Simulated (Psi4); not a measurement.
# CS (carbon monosulfide) at r2SCAN/cc-pVTZ

Aim: the vertical ionisation energy of CS (carbon monosulfide) at r2SCAN/cc-pVTZ, from 2 runs. 

The results are computed with Psi4 1.11.

7 further runs of the same task are left out: 5 that didn't finish, 2 set aside as unsound or not needed.

**Measured values to compare with.**

From NIST CCCBDB, for the gas: dipole moment 1.98 D.

The runs below are set against these values where they give the same quantity.

### 1 The structure to begin with

The species is CS (2 atoms), meant as a singlet with charge 0. As SMILES, `[C-]#[S+]`. Geometry: the measured bond length.

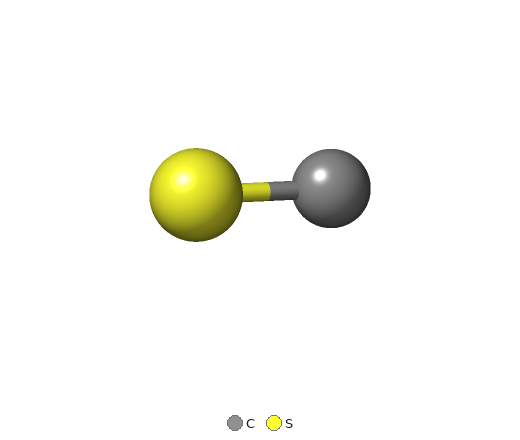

The structure, seen from a chosen angle (carbon grey, sulfur yellow).

### 2 Energy and forces at r2SCAN/cc-pVTZ

job.in

```
memory 1600 mb

molecule {
  0 1
  C
  S 1 r2

  r2 = 1.534941
  symmetry c1
  no_reorient
  no_com
}

set globals {
  basis                cc-pVTZ
  reference            rks
  puream               true
  e_convergence        1e-09
  d_convergence        1e-08
  scf_type             pk
  dft_radial_points    99
  dft_spherical_points 590
}

result, w = gradient("r2scan", return_wfn=True)
oeprop(w, "QUADRUPOLE", "DIPOLE", "MULLIKEN_CHARGES", title="R2SCAN")
```

On the command line:

```
$ psi4 -i job.in -o job.out -n 1
```

job.out:

```text
[...]
  Running in c1 symmetry.
[...]
  Nuclear repulsion =   33.096394079199136
[...]
  Multiplicity = 1
[...]
  Nalpha       = 11
  Nbeta        = 11
[...]
    Number of basis functions: 64
[...]
   @RKS iter   1:  -435.98458737058979   -1.13293e-01   9.49075e-03 DIIS/ADIIS
[...]
   @RKS iter  10:  -436.18815320694472   -5.17275e-12   4.79559e-09 DIIS
[...]
    Orbital Energies [Eh]
    ---------------------
    Doubly Occupied:
       1A    -88.613790     2A    -10.135761     3A     -7.910118
       4A     -5.852747     5A     -5.852747     6A     -5.851128
       7A     -0.802168     8A     -0.496373     9A     -0.337371
      10A     -0.337371    11A     -0.282105
[...]
  @RKS Final Energy:  -436.18815320694472
   => Energetics <=
    Nuclear Repulsion Energy =             33.0963940791991362
    One-Electron Energy =                -665.9204069644183619
    Two-Electron Energy =                 227.5490361116420104
    DFT Exchange-Correlation Energy =     -30.9131764333675285
    Empirical Dispersion Energy =           0.0000000000000000
    VV10 Nonlocal Energy =                  0.0000000000000000
    Total Energy =                       -436.1881532069447189
[...]
  -Total Gradient:
     Atom            X                  Y                   Z
    ------   -----------------  -----------------  -----------------
       1        0.000000000000    -0.000000000000     0.005980699905
       2        0.000000000000    -0.000000000001    -0.006806162339
[...]
 Multipole Moments:
 ------------------------------------------------------------------------------------
     Multipole            Electronic (a.u.)      Nuclear  (a.u.)        Total (a.u.)
 ------------------------------------------------------------------------------------
 L = 1.  Multiply by 2.5417464519 to convert [e a0] to [Debye]
 Dipole X            :          0.0000000            0.0000000            0.0000000
 Dipole Y            :         -0.0000000            0.0000000           -0.0000000
 Dipole Z            :          0.7372486            0.0110540            0.7483026
 Magnitude           :                                                    0.7483026
 L = 2.  Multiply by 1.3450342976 to convert [e a0^2] to [Debye ang]
 Quadrupole XX       :        -13.4067356            0.0000000          -13.4067356
 Quadrupole XY       :         -0.0000000            0.0000000           -0.0000000
[...]
  Mulliken Charges: (a.u.)
   Center  Symbol    Alpha    Beta     Spin     Total
       1     C     3.07674  3.07674  0.00000 -0.15348
       2     S     7.92326  7.92326  0.00000  0.15348
   Total alpha = 11.00000, Total beta = 11.00000, Total charge = -0.00000
    Psi4 run time: 0:00:07.76
```

It took 8.7 s on 1 thread of Intel Xeon 6975P-C (Granite Rapids), shared host; peak memory 0.93 GiB.

### 3 The doublet cation

input.inp

```
memory 1600 mb

molecule m {
  1 2
  C
  S 1 r2

  r2 = 1.534941
  units angstrom
  symmetry c1
  no_reorient
  no_com
}

set {
  basis cc-pVTZ
  reference uks
  puream true
  e_convergence 1e-09
  d_convergence 1e-08
  scf_type pk
  dft_radial_points 99
  dft_spherical_points 590
  maxiter 200
}

result, w = gradient("r2scan", return_wfn=True)
oeprop(w, "MULLIKEN_CHARGES", "WIBERG_LOWDIN_INDICES", "QUADRUPOLE", title="R2SCAN")
```

On the command line:

```
$ psi4 -n 1 input.inp input.out
```

input.out:

```text
[...]
  Running in c1 symmetry.
[...]
  Nuclear repulsion =   33.096394079199136
[...]
  Multiplicity = 2
[...]
  Nalpha       = 11
  Nbeta        = 10
[...]
    Number of basis functions: 64
[...]
   @UKS iter   1:  -435.69771220145662    1.73582e-01   5.61376e-03 DIIS/ADIIS
[...]
   @UKS iter  13:  -435.77542947794825   -2.27374e-13   1.42237e-09 DIIS
[...]
   @S^2 Observed:                8.446984019E-01
[...]
  @UKS Final Energy:  -435.77542947794825
   => Energetics <=
    Nuclear Repulsion Energy =             33.0963940791991362
    One-Electron Energy =                -658.4942327585831663
    Two-Electron Energy =                 220.2282141566295763
    DFT Exchange-Correlation Energy =     -30.6058049551938360
    Empirical Dispersion Energy =           0.0000000000000000
    VV10 Nonlocal Energy =                  0.0000000000000000
    Total Energy =                       -435.7754294779482507
[...]
  -Total Gradient:
     Atom            X                  Y                   Z
    ------   -----------------  -----------------  -----------------
       1       -0.000000000000    -0.000000000000    -0.046202096942
       2       -0.000000000000    -0.000000000000     0.045850960016
[...]
 Multipole Moments:
 ------------------------------------------------------------------------------------
     Multipole            Electronic (a.u.)      Nuclear  (a.u.)        Total (a.u.)
 ------------------------------------------------------------------------------------
 L = 1.  Multiply by 2.5417464519 to convert [e a0] to [Debye]
 Dipole X            :          0.0000000            0.0000000            0.0000000
 Dipole Y            :         -0.0000000            0.0000000           -0.0000000
 Dipole Z            :         -0.3027947            0.0110540           -0.2917408
 Magnitude           :                                                    0.2917408
 L = 2.  Multiply by 1.3450342976 to convert [e a0^2] to [Debye ang]
 Quadrupole XX       :        -11.1895932            0.0000000          -11.1895932
 Quadrupole XY       :         -0.0000000            0.0000000           -0.0000000
[...]
  Mulliken Charges: (a.u.)
   Center  Symbol    Alpha    Beta     Spin     Total
       1     C     3.45084  2.20502  1.24582  0.34414
       2     S     7.54916  7.79498 -0.24582  0.65586
   Total alpha = 11.00000, Total beta = 10.00000, Total charge =  1.00000
  Wiberg Bond Indices using Orthogonal Lowdin Orbitals:
  Total Bond Index:
  Irrep: 1 Size: 2 x 2
                 1                   2
[...]
```

It took 13 s on 1 thread of Intel Xeon 6975P-C (Granite Rapids), shared host; peak memory 0.93 GiB.

### 4 What came out

Level: r2SCAN/cc-pVTZ.

| quantity | value |
| --- | --- |
| singlet CS: total energy | -436.18815 Eh |
| singlet CS: dipole moment | 1.90 D |
| singlet CS: HOMO energy | -7.68 eV |
| singlet CS: LUMO energy | -3.14 eV |
| singlet CS: HOMO–LUMO gap | 4.54 eV |
| singlet CS: largest force on an atom | 0.350 eV/Å |
| doublet cation: total energy | -435.77543 Eh |
| doublet cation: HOMO energy (highest over α and β) | -17.27 eV |
| doublet cation: LUMO energy (lowest over α and β) | -14.01 eV |
| doublet cation: ⟨S²⟩ | 0.845 |
| doublet cation: largest force on an atom | 2.376 eV/Å |
| vertical ionisation energy (to the doublet cation) | 11.231 eV |

**Reading.** Removing an electron at fixed nuclei costs 11.23 eV (259 kcal/mol). The largest force (singlet CS) is 0.35 eV/Å: the shape isn't a stationary point for this species at this level. The negative HOMO energy of the first species, 7.68 eV, lies 3.55 eV below that difference. At r2SCAN/cc-pVTZ: Experiment gives 1.98 D for the dipole moment (NIST CCCBDB), so the computed value is 0.08 D (4 %) too low.
